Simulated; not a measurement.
## Ag$_{4}$Au: geometry relaxation (part 1 of 2)

System: Ag$_{4}$Au (slab, 5 atoms in the cell).
Method: DFT PBE+D3(BJ), scalar-relativistic, plane waves, PAW, no spin polarisation.

The structure derives from an entry of the Crystallography Open Database. The input holds or restrains some coordinates. Forces given for the steps count only the free coordinates. Figures and captions count atoms from 1; the log counts them from 0 in places.

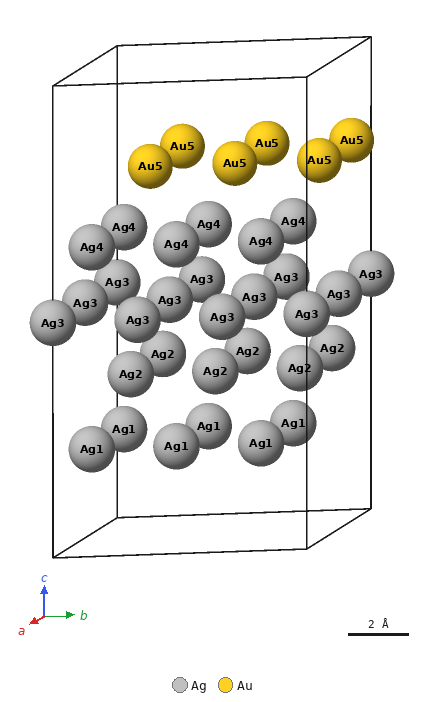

Figure 1. The input geometry (spheres-only view of the 2 × 3 repeat of the cell, with the vacuum cut short, seen slightly off an axis; atoms are numbered from 1 in the order of the input). An atom can appear more than once, as a periodic image.

Input file:
```yaml
crystal:
  lattice:
    - [2.8803129591, 0.0, 0.0]
    - [-1.4401564795, 2.4944241934, 0.0]
    - [0.0, 0.0, 26.0552970492]
  atoms:
    - { symbol: Ag, position: [0.6666666667, 0.3333333333, 0.3262292494] }
    - { symbol: Ag, position: [0.3333333333, 0.6666666667, 0.4164898087] }
    - { symbol: Ag, position: [0.0, 0.0, 0.5058891738] }
    - { symbol: Ag, position: [0.6666666667, 0.3333333333, 0.5966105664] }
    - { symbol: Au, position: [0.1666666667, -0.1666666667, 0.6894899527] }
basis:
  ecutwfc: 420
kpoints:
  mp_grid: { grid: [12, 12, 1] }
hamiltonian:
  xc: pbe
  dispersion: d3bj
scf:
  occupations: { method: gaussian, width: 0.1 }
output:
  forces: true
  eigenvalues: true
  write_density: true
  write_potential: true
  elf: true
  volumetric_format: npy
relax:
  adjacent_minimum: "off"
  f_tol: 0.03
  max_steps: 70
  constraints: [{ sites: [0, 1] }]
efield:
  axis: 3
  dipole_correction: true
```

Hardware: 2 threads of Intel Xeon (Granite Rapids), 32 GiB of memory available, shared host.

Command:
```bash
dft run input.yaml --threads 2 --pin off --max-ram 5120MiB --backend cpu --events-out ev --progress --plain --runs-dir out
```

The program's output:
```
Engine: dft, x86_64-unknown-linux-gnu
Pseudopotentials: kind: paw
Pseudopotential: Ag, paw, valence charge 19, recommended cutoff 420 eV (normal), Ag.paw
Pseudopotential: Au, paw, valence charge 19, recommended cutoff 420 eV (normal), Au.paw
Functional definition: PBE
  parameter kappa = 0.804
  parameter beta = 0.06672455060314922
  exchange = pbe_x(kappa = kappa, mu = beta*pi^2/3)
  correlation = pbe_c(beta = beta)
Crystal: 5 atoms, lattice volume = 187.200 Å³
Basis set: ecut = 420 eV, 3663 PW (Γ), exchange–correlation on 40×40×360 points (8 copies of the dense FFT grid, shifted against one another)
Bands: 57, of which v1, the nominal top of the filled ones, is band 48 counted from 1 (47 counted from 0)
Symmetry: 2 space group operations
Space group: Cm (ITA 8), of the structure as read, at distance tolerance 5.7e-5 Å
k-points: 43 of 144 (time reversal used)
Non-local potential: Ag, projectors of the file, l = 0: 3, l = 1: 2, l = 2: 2, l = 3: 1
Non-local potential: Au, projectors of the file, l = 0: 3, l = 1: 2, l = 2: 2, l = 3: 1
PAW form: soft (Blöchl's): semilocal exchange-correlation on the pseudo side does not see the compensation charge
PAW one-centre angular grid: Ag, 590 points (default); XC on 64 Gauss nodes
PAW one-centre angular grid: Au, 590 points (default); XC on 64 Gauss nodes
Initial density: superposition of atomic densities (neutral atoms: chi_scale 0, normalization atom), corrected by the library's trained network
Initial wavefunctions: pseudopotential atomic-orbital guess
Functional: x = pbe(κ = 0.804, μ = 0.2195149727645171), c = pbe(β = 0.06672455060314922)
SCF iter   1: F=—  HF=-43513.343056 eV  |F-HF|=—  |Δ(HF+E_count)|=         —  Δρ=1.93e-3  dr2=1.79e-1  ethr=1.77e-3  p=-0.005 e·Å  D=-5.01e-3 V/Å  ΔV_dip=0.13 eV  dr2_dipole=1.35e-1  V_vac-E_F(+/−)=4.72/4.59 eV  ⟨swp⟩=8.0  Hψ=10186  notcnv=0  defer=37
efield: sawtooth ramp at fractional position 0.9579 (placed from the atoms, in the widest stretch of the axis that holds none; the zero of the levels goes with the place), width 0.1000; the density the first Hamiltonian is built on has a dipole p = -0.005 e·Å; the dipole correction subtracts the counter field D = -5.01e-3 V/Å, which shifts the + side's vacuum level by +0.13 eV against the − side's; the planar-averaged density in the ramp window peaks in size at 3.4e-5 e/Å³
preconditioner: auto → LDOS  [metal: Δε(μ)=0.063 eV  Ē_g=9.432 eV  σ=0.100 eV  W_gap=0.35  n_scr=20 (ndim 8)  ℏωp=20.1 eV  f_vac=0.511  D(μ)=1.50/eV (n_scr^D=8)  β→1.0]
SCF iter   2: F=—  HF=-43513.346600 eV  |F-HF|=—  |Δ(HF+E_count)|=   3.54e-3  Δρ=1.75e-3  dr2=3.44e-2  ethr=1.88e-4  p=-0.030 e·Å  D=-2.92e-2 V/Å  ΔV_dip=0.76 eV  dr2_dipole=2.31e-2  V_vac-E_F(+/−)=5.19/4.43 eV  ⟨swp⟩=2.1  Hψ=3530  notcnv=0  defer=77
SCF iter   3: F=—  HF=-43513.343064 eV  |F-HF|=—  |Δ(HF+E_count)|=   3.54e-3  Δρ=3.11e-4  dr2=1.30e-3  ethr=3.62e-5  p=-0.021 e·Å  D=-1.98e-2 V/Å  ΔV_dip=0.52 eV  dr2_dipole=3.51e-4  V_vac-E_F(+/−)=5.00/4.48 eV  ⟨swp⟩=2.0  Hψ=3185  notcnv=0  defer=77
SCF iter   4: F=—  HF=-43513.343175 eV  |F-HF|=—  |Δ(HF+E_count)|=   1.11e-4  Δρ=1.59e-4  dr2=1.41e-4  ethr=1.37e-6  p=-0.020 e·Å  D=-1.97e-2 V/Å  ΔV_dip=0.51 eV  dr2_dipole=1.40e-5  V_vac-E_F(+/−)=5.00/4.49 eV  ⟨swp⟩=2.1  Hψ=3758  notcnv=0  defer=76
iter 5 did not close the SCF: its close was put off for the readings that it lacked (scf_convergence_deferred on its scf_iter line)
SCF iter   5: F=-43513.343162 eV  HF=-43513.343177 eV  |F-HF|=1.50e-5  |Δ(HF+E_count)|=   2.08e-6  Δρ=7.31e-5  dr2=1.81e-5  ethr=1.48e-7  p=-0.020 e·Å  D=-1.95e-2 V/Å  ΔV_dip=0.51 eV  dr2_dipole=2.23e-6  V_vac-E_F(+/−)=5.00/4.49 eV  ⟨swp⟩=2.0  Hψ=3558  notcnv=0  defer=72
SCF iter   6: F=-43513.343175 eV  HF=-43513.343176 eV  |F-HF|=9.04e-7  |Δ(HF+E_count)|=   1.21e-6  Δρ=1.74e-5  dr2=1.20e-6  ethr=1.91e-8  p=-0.020 e·Å  D=-1.96e-2 V/Å  ΔV_dip=0.51 eV  dr2_dipole=2.19e-7  V_vac-E_F(+/−)=5.00/4.49 eV  ⟨swp⟩=19.4  Hψ=23869  notcnv=0
SCF 1 converged in 6 iterations: F = -43513.343175 eV  dr2 = 1.20e-6
  greatest PAW one-centre occupation: 1.000 electrons in one spin orbital (limit 2), on the Ag atom at site 2 (counted from 0), in its partial waves of l = 0
relax step   1: F+E_penalty+E_count = -43513.34317505 eV  Δ(F+E_penalty+E_count) = +0.000e0 eV  max|allowed force component| = 3.304e-1 eV/Å  Δτ_max = 0.0000 Å  (6 SCF iters, dr2 threshold 2.25e-5 eV, accepted)
Initial density: handed on by an earlier stage of this run
Initial wavefunctions: those handed on with the density
iter 1 solved again at ethr=1.76e-5 eV; its pass at ethr=3.10e-3 eV (dr2=1.67e-2 eV) is discarded
SCF iter   1: F=—  HF=-43513.346691 eV  |F-HF|=—  |Δ(HF+E_count)|=         —  Δρ=2.11e-3  dr2=2.88e-2  ethr=1.76e-5  p=-0.020 e·Å  D=-1.96e-2 V/Å  ΔV_dip=0.51 eV  dr2_dipole=1.24e-2  V_vac-E_F(+/−)=5.02/4.51 eV  ⟨swp⟩=2.0  Hψ=8621  notcnv=0  defer=118
efield: sawtooth ramp at fractional position 0.9579 (handed on by an earlier solve), width 0.1000; the density the first Hamiltonian is built on has a dipole p = -0.020 e·Å; the dipole correction subtracts the counter field D = -1.96e-2 V/Å, which shifts the + side's vacuum level by +0.51 eV against the − side's; the planar-averaged density in the ramp window peaks in size at 1.1e-5 e/Å³
eigensolver tolerance schedule calibrated: the retry pair's looser diagonalisation under-reported the residual by θ = 0.42 (0.19/decade); ethr = c·dr2/N_el runs at the constant in force after the calibration composes with the one it found (an armed cap, an earlier calibration), c = 2.8e-2
preconditioner: auto → LDOS  [metal: Δε(μ)=0.027 eV  Ē_g=9.407 eV  σ=0.100 eV  W_gap=0.15  n_scr=20 (ndim 8)  ℏωp=20.1 eV  f_vac=0.510  D(μ)=1.41/eV (n_scr^D=8)  β→1.0]
SCF iter   2: F=—  HF=-43513.346708 eV  |F-HF|=—  |Δ(HF+E_count)|=   1.69e-5  Δρ=1.47e-3  dr2=1.30e-2  ethr=8.64e-6  p=-0.023 e·Å  D=-2.21e-2 V/Å  ΔV_dip=0.57 eV  dr2_dipole=5.04e-4  V_vac-E_F(+/−)=5.04/4.47 eV  ⟨swp⟩=2.1  Hψ=4345  notcnv=0  defer=118
SCF iter   3: F=—  HF=-43513.344943 eV  |F-HF|=—  |Δ(HF+E_count)|=   1.77e-3  Δρ=6.28e-4  dr2=2.78e-3  ethr=3.88e-6  p=-0.026 e·Å  D=-2.51e-2 V/Å  ΔV_dip=0.65 eV  dr2_dipole=3.22e-4  V_vac-E_F(+/−)=5.15/4.49 eV  ⟨swp⟩=3.0  Hψ=4788  notcnv=0  defer=118
SCF iter   4: F=—  HF=-43513.344408 eV  |F-HF|=—  |Δ(HF+E_count)|=   5.35e-4  Δρ=1.06e-4  dr2=2.50e-5  ethr=8.33e-7  p=-0.024 e·Å  D=-2.28e-2 V/Å  ΔV_dip=0.59 eV  dr2_dipole=4.46e-6  V_vac-E_F(+/−)=5.09/4.50 eV  ⟨swp⟩=2.9  Hψ=4475  notcnv=0  defer=118
iter 5 did not close the SCF: its close was put off until two iterations running show no level that it waits for move by more than its bar (scf_convergence_deferred on its scf_iter line)
SCF iter   5: F=-43513.344407 eV  HF=-43513.344408 eV  |F-HF|=1.63e-6  |Δ(HF+E_count)|=   4.23e-7  Δρ=3.67e-5  dr2=2.91e-6  ethr=2.04e-9  p=-0.024 e·Å  D=-2.27e-2 V/Å  ΔV_dip=0.59 eV  dr2_dipole=3.27e-7  V_vac-E_F(+/−)=5.09/4.50 eV  ⟨swp⟩=20.9  Hψ=23705  notcnv=0
iter 6 did not close the SCF: its close was put off until two iterations running show no level that it waits for move by more than its bar (scf_convergence_deferred on its scf_iter line)
SCF iter   6: F=-43513.344409 eV  HF=-43513.344408 eV  |F-HF|=1.51e-7  |Δ(HF+E_count)|=   3.01e-8  Δρ=9.72e-6  dr2=1.65e-7  ethr=8.73e-10  p=-0.023 e·Å  D=-2.27e-2 V/Å  ΔV_dip=0.59 eV  dr2_dipole=1.65e-9  V_vac-E_F(+/−)=5.09/4.50 eV  ⟨swp⟩=11.8  Hψ=20448  notcnv=0
SCF iter   7: F=-43513.344409 eV  HF=-43513.344409 eV  |F-HF|=2.86e-8  |Δ(HF+E_count)|=   1.87e-7  Δρ=3.26e-6  dr2=1.89e-8  ethr=4.94e-11  p=-0.023 e·Å  D=-2.27e-2 V/Å  ΔV_dip=0.59 eV  dr2_dipole=1.51e-10  V_vac-E_F(+/−)=5.09/4.50 eV  ⟨swp⟩=10.4  Hψ=17830  notcnv=0
SCF 2 converged in 7 iterations: F = -43513.344409 eV  dr2 = 1.89e-8
[... from here on the iterations of each SCF are left out, up to the last one ...]
relax step   2: F+E_penalty+E_count = -43513.34440859 eV  Δ(F+E_penalty+E_count) = -1.234e-3 eV  max|allowed force component| = 3.110e-1 eV/Å  Δτ_max = 0.0645 Å  (7 SCF iters, dr2 threshold 6.82e-6 eV, accepted)
efield: sawtooth ramp at fractional position 0.9579 (handed on by an earlier solve), width 0.1000; the density the first Hamiltonian is built on has a dipole p = -0.023 e·Å; the dipole correction subtracts the counter field D = -2.27e-2 V/Å, which shifts the + side's vacuum level by +0.59 eV against the − side's; the planar-averaged density in the ramp window peaks in size at 1.1e-5 e/Å³
preconditioner: auto → LDOS  [metal: Δε(μ)=0.057 eV  Ē_g=9.429 eV  σ=0.100 eV  W_gap=0.31  n_scr=20 (ndim 8)  ℏωp=20.1 eV  f_vac=0.511  D(μ)=1.44/eV (n_scr^D=8)  β→1.0]
SCF 3 converged in 6 iterations: F = -43513.352025 eV  dr2 = 8.61e-8
relax step   3: F+E_penalty+E_count = -43513.35202476 eV  Δ(F+E_penalty+E_count) = -7.616e-3 eV  max|allowed force component| = 1.202e-2 eV/Å  Δτ_max = 0.0331 Å  (6 SCF iters, dr2 threshold 6.04e-6 eV, accepted)
efield: sawtooth ramp at fractional position 0.9579 (handed on by an earlier solve), width 0.1000; the density the first Hamiltonian is built on has a dipole p = -0.022 e·Å; the dipole correction subtracts the counter field D = -2.11e-2 V/Å, which shifts the + side's vacuum level by +0.55 eV against the − side's; the planar-averaged density in the ramp window peaks in size at 1.1e-5 e/Å³
preconditioner: auto → LDOS  [metal: Δε(μ)=0.053 eV  Ē_g=9.424 eV  σ=0.100 eV  W_gap=0.29  n_scr=20 (ndim 8)  ℏωp=20.1 eV  f_vac=0.511  D(μ)=1.45/eV (n_scr^D=8)  β→1.0]
SCF 4 converged in 3 iterations: F = -43513.352025 eV  dr2 = 2.44e-8
relax step   4: F+E_penalty+E_count = -43513.35202481 eV  Δ(F+E_penalty+E_count) = -4.871e-8 eV  max|allowed force component| = 1.202e-2 eV/Å  Δτ_max = 0.0000 Å  (3 SCF iters, accepted)
efield: sawtooth ramp at fractional position 0.9579 (handed on by an earlier solve), width 0.1000; the density the first Hamiltonian is built on has a dipole p = -0.022 e·Å; the dipole correction subtracts the counter field D = -2.11e-2 V/Å, which shifts the + side's vacuum level by +0.55 eV against the − side's; the planar-averaged density in the ramp window peaks in size at 1.2e-5 e/Å³
preconditioner: auto → LDOS  [metal: Δε(μ)=0.052 eV  Ē_g=9.423 eV  σ=0.100 eV  W_gap=0.29  n_scr=20 (ndim 8)  ℏωp=20.1 eV  f_vac=0.510  D(μ)=1.44/eV (n_scr^D=8)  β→1.0]
SCF 5 converged in 6 iterations: F = -43513.352510 eV  dr2 = 9.92e-8
relax step   5: F+E_penalty+E_count = -43513.35251012 eV  Δ(F+E_penalty+E_count) = -4.853e-4 eV  max|allowed force component| = 1.488e-2 eV/Å  Δτ_max = 0.0244 Å  (6 SCF iters, accepted)
efield: sawtooth ramp at fractional position 0.9579 (handed on by an earlier solve), width 0.1000; the density the first Hamiltonian is built on has a dipole p = -0.022 e·Å; the dipole correction subtracts the counter field D = -2.11e-2 V/Å, which shifts the + side's vacuum level by +0.55 eV against the − side's; the planar-averaged density in the ramp window peaks in size at 1.2e-5 e/Å³
preconditioner: auto → LDOS  [metal: Δε(μ)=0.053 eV  Ē_g=9.424 eV  σ=0.100 eV  W_gap=0.29  n_scr=20 (ndim 8)  ℏωp=20.1 eV  f_vac=0.511  D(μ)=1.44/eV (n_scr^D=8)  β→1.0]
SCF 6 converged in 6 iterations: F = -43513.353586 eV  dr2 = 2.57e-8
relax step   6: F+E_penalty+E_count = -43513.35358641 eV  Δ(F+E_penalty+E_count) = -1.076e-3 eV  max|allowed force component| = 2.211e-2 eV/Å  Δτ_max = 0.0431 Å  (6 SCF iters, accepted)
efield: sawtooth ramp at fractional position 0.9579 (handed on by an earlier solve), width 0.1000; the density the first Hamiltonian is built on has a dipole p = -0.022 e·Å; the dipole correction subtracts the counter field D = -2.11e-2 V/Å, which shifts the + side's vacuum level by +0.55 eV against the − side's; the planar-averaged density in the ramp window peaks in size at 1.1e-5 e/Å³
preconditioner: auto → LDOS  [metal: Δε(μ)=0.051 eV  Ē_g=9.422 eV  σ=0.100 eV  W_gap=0.28  n_scr=20 (ndim 8)  ℏωp=20.1 eV  f_vac=0.511  D(μ)=1.44/eV (n_scr^D=8)  β→1.0]
SCF 7 converged in 7 iterations: F = -43513.359714 eV  dr2 = 4.31e-9
relax step   7: F+E_penalty+E_count = -43513.35971379 eV  Δ(F+E_penalty+E_count) = -6.127e-3 eV  max|allowed force component| = 4.405e-2 eV/Å  Δτ_max = 0.1131 Å  (7 SCF iters, accepted)
efield: sawtooth ramp at fractional position 0.9579 (handed on by an earlier solve), width 0.1000; the density the first Hamiltonian is built on has a dipole p = -0.022 e·Å; the dipole correction subtracts the counter field D = -2.12e-2 V/Å, which shifts the + side's vacuum level by +0.55 eV against the − side's; the planar-averaged density in the ramp window peaks in size at 1.1e-5 e/Å³
preconditioner: auto → LDOS  [metal: Δε(μ)=0.030 eV  Ē_g=9.423 eV  σ=0.100 eV  W_gap=0.16  n_scr=20 (ndim 8)  ℏωp=20.1 eV  f_vac=0.511  D(μ)=1.50/eV (n_scr^D=8)  β→1.0]
SCF 8 converged in 8 iterations: F = -43513.374688 eV  dr2 = 3.08e-9
relax step   8: F+E_penalty+E_count = -43513.37468766 eV  Δ(F+E_penalty+E_count) = -1.497e-2 eV  max|allowed force component| = 7.075e-2 eV/Å  Δτ_max = 0.1950 Å  (8 SCF iters, dr2 threshold 1.94e-6 eV, accepted)
efield: sawtooth ramp at fractional position 0.9579 (handed on by an earlier solve), width 0.1000; the density the first Hamiltonian is built on has a dipole p = -0.022 e·Å; the dipole correction subtracts the counter field D = -2.13e-2 V/Å, which shifts the + side's vacuum level by +0.55 eV against the − side's; the planar-averaged density in the ramp window peaks in size at 8.9e-6 e/Å³
preconditioner: auto → LDOS  [insulator: Δε(μ)=0.132 eV  Ē_g=9.450 eV  σ=0.100 eV  W_gap=0.52  n_scr=20 (ndim 8)  ℏωp=20.1 eV  f_vac=0.513  D(μ)=1.64/eV (n_scr^D=10)  ε∞_Penn≈5.5  β→1.0]
SCF 9 converged in 8 iterations: F = -43513.383111 eV  dr2 = 5.63e-9
relax step   9: F+E_penalty+E_count = -43513.38311059 eV  Δ(F+E_penalty+E_count) = -8.423e-3 eV  max|allowed force component| = 4.313e-2 eV/Å  Δτ_max = 0.1969 Å  (8 SCF iters, dr2 threshold 5.00e-6 eV, accepted)
SCF iter   1: F=—  HF=-43513.400291 eV  |F-HF|=—  |Δ(HF+E_count)|=         —  Δρ=4.70e-3  dr2=3.61e-2  ethr=4.69e-4  p=-0.021 e·Å  D=-2.02e-2 V/Å  ΔV_dip=0.53 eV  dr2_dipole=3.09e-4  V_vac-E_F(+/−)=5.03/4.50 eV  ⟨swp⟩=5.3  Hψ=6418  notcnv=0  defer=108
efield: sawtooth ramp at fractional position 0.9579 (handed on by an earlier solve), width 0.1000; the density the first Hamiltonian is built on has a dipole p = -0.021 e·Å; the dipole correction subtracts the counter field D = -2.02e-2 V/Å, which shifts the + side's vacuum level by +0.53 eV against the − side's; the planar-averaged density in the ramp window peaks in size at 8.8e-6 e/Å³
preconditioner: auto → LDOS  [metal: Δε(μ)=0.069 eV  Ē_g=9.449 eV  σ=0.100 eV  W_gap=0.37  n_scr=20 (ndim 8)  ℏωp=20.1 eV  f_vac=0.513  D(μ)=1.70/eV (n_scr^D=10)  β→1.0]
SCF iter   2: F=—  HF=-43513.393775 eV  |F-HF|=—  |Δ(HF+E_count)|=   6.52e-3  Δρ=2.79e-3  dr2=1.53e-2  ethr=3.80e-5  p=-0.022 e·Å  D=-2.08e-2 V/Å  ΔV_dip=0.54 eV  dr2_dipole=2.40e-4  V_vac-E_F(+/−)=5.06/4.51 eV  ⟨swp⟩=2.2  Hψ=4959  notcnv=0  defer=117
SCF iter   3: F=—  HF=-43513.388386 eV  |F-HF|=—  |Δ(HF+E_count)|=   5.39e-3  Δρ=3.78e-4  dr2=3.47e-4  ethr=1.61e-5  p=-0.021 e·Å  D=-2.01e-2 V/Å  ΔV_dip=0.52 eV  dr2_dipole=7.15e-5  V_vac-E_F(+/−)=5.03/4.51 eV  ⟨swp⟩=2.1  Hψ=4299  notcnv=0  defer=117
SCF iter   4: F=—  HF=-43513.388292 eV  |F-HF|=—  |Δ(HF+E_count)|=   9.41e-5  Δρ=1.61e-4  dr2=1.44e-4  ethr=3.65e-7  p=-0.021 e·Å  D=-2.08e-2 V/Å  ΔV_dip=0.54 eV  dr2_dipole=5.16e-7  V_vac-E_F(+/−)=5.04/4.50 eV  ⟨swp⟩=3.0  Hψ=5274  notcnv=0  defer=117
SCF iter   5: F=—  HF=-43513.388270 eV  |F-HF|=—  |Δ(HF+E_count)|=   2.22e-5  Δρ=6.24e-5  dr2=5.16e-6  ethr=1.51e-7  p=-0.021 e·Å  D=-2.05e-2 V/Å  ΔV_dip=0.53 eV  dr2_dipole=1.43e-12  V_vac-E_F(+/−)=5.04/4.50 eV  ⟨swp⟩=2.0  Hψ=3516  notcnv=0  defer=117
SCF iter   6: F=—  HF=-43513.388315 eV  |F-HF|=—  |Δ(HF+E_count)|=   4.58e-5  Δρ=1.90e-5  dr2=5.19e-7  ethr=5.43e-9  p=-0.021 e·Å  D=-2.05e-2 V/Å  ΔV_dip=0.53 eV  dr2_dipole=2.28e-10  V_vac-E_F(+/−)=5.04/4.50 eV  ⟨swp⟩=2.0  Hψ=3727  notcnv=0  defer=117
iter 7 did not close the SCF: its close was put off until two iterations running show no level that it waits for move by more than its bar (scf_convergence_deferred on its scf_iter line)
SCF iter   7: F=-43513.388315 eV  HF=-43513.388315 eV  |F-HF|=4.24e-9  |Δ(HF+E_count)|=   8.52e-9  Δρ=5.59e-6  dr2=5.42e-8  ethr=1.05e-10  p=-0.021 e·Å  D=-2.05e-2 V/Å  ΔV_dip=0.53 eV  dr2_dipole=1.82e-10  V_vac-E_F(+/−)=5.04/4.50 eV  ⟨swp⟩=18.9  Hψ=20332  notcnv=0
iter 8 did not close the SCF: its close was put off until two iterations running show no level that it waits for move by more than its bar (scf_convergence_deferred on its scf_iter line)
SCF iter   8: F=-43513.388315 eV  HF=-43513.388315 eV  |F-HF|=3.15e-9  |Δ(HF+E_count)|=   2.28e-8  Δρ=8.97e-7  dr2=1.67e-9  ethr=5.70e-11  p=-0.021 e·Å  D=-2.05e-2 V/Å  ΔV_dip=0.53 eV  dr2_dipole=1.06e-10  V_vac-E_F(+/−)=5.04/4.50 eV  ⟨swp⟩=9.5  Hψ=17307  notcnv=0
SCF iter   9: F=-43513.388315 eV  HF=-43513.388315 eV  |F-HF|=3.64e-10  |Δ(HF+E_count)|=   3.72e-9  Δρ=3.98e-7  dr2=2.72e-10  ethr=1.76e-12  p=-0.021 e·Å  D=-2.05e-2 V/Å  ΔV_dip=0.53 eV  dr2_dipole=8.29e-12  V_vac-E_F(+/−)=5.04/4.50 eV  ⟨swp⟩=7.4  Hψ=15139  notcnv=0
SCF 10 converged in 9 iterations: F = -43513.388315 eV  dr2 = 2.72e-10
relax step  10: F+E_penalty+E_count = -43513.38831548 eV  Δ(F+E_penalty+E_count) = -5.205e-3 eV  max|allowed force component| = 1.079e-2 eV/Å  Δτ_max = 0.1240 Å  (9 SCF iters, accepted)
```

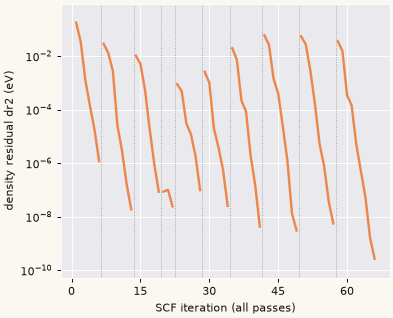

Figure 2. Convergence of the self-consistent field: density residual dr2 against the SCF iteration. The dotted lines part the SCF passes of the relaxation: geometry steps, rejected trials and re-solves on a re-selected basis. The 10 passes take 3 to 9 iterations each, 66 in all.

The PBE+D3(BJ) relaxation behind this (5 atoms in its input) took 2.5 min of wall time on 2 threads of Intel Xeon 6975P-C (Granite Rapids). The machine was shared, so the time is rough. The program was a development build.
